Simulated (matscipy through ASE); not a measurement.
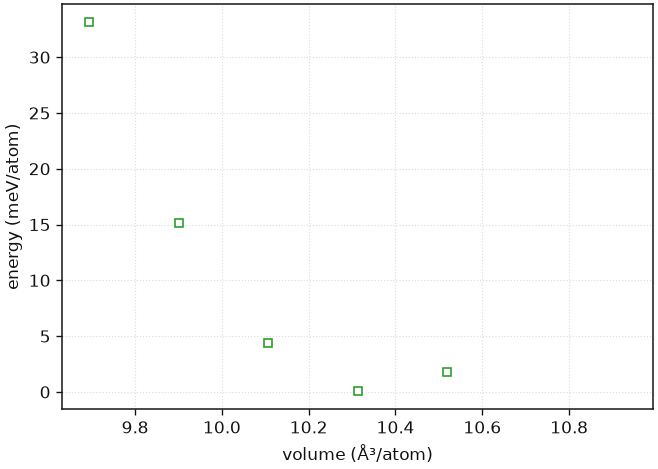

The plot gives the computed energy against volume for SiC, space group P6_3mc (No. 186).

The given structure:
```
CELL_PARAMETERS angstrom
3.07569 0.00000 0.00000
-1.53785 2.66363 0.00000
0.00000 0.00000 10.07065
ATOMIC_POSITIONS crystal
Si 0.00000 0.00000 0.18789
Si 0.00000 0.00000 0.68789
Si 0.33333 0.66667 0.43784
Si 0.66667 0.33333 0.93784
C 0.00000 0.00000 0.00046
C 0.00000 0.00000 0.50046
C 0.33333 0.66667 0.24980
C 0.66667 0.33333 0.74980
```

Calculation (matscipy through ASE ASE 3.29.0, matscipy 1.3.0): interatomic potential or force field; energies at scaled volumes of the given cell, shape and fractions fixed unless a setting frees them, counted from the fit's minimum, third-order Birch-Murnaghan fit.

| setting | value |
| --- | --- |
| method | Tersoff-Brenner |
| potentials | Erhart_PRB_71_035211_SiC |

The points at volume 10.73 Å³/atom and 10.93 Å³/atom are left out of the plot. What values does the calculation give there?

```
volume (Å³/atom)  energy (meV/atom)
           10.73               8.69
           10.93              20.40
```

Keep in mind: shape and atomic fractions are frozen while scaling, which makes layered, chain and framework solids too stiff.

The run behind this took 1.6 s (wall time) on one thread of Arm Neoverse N1. The host was shared, so the time is rough.
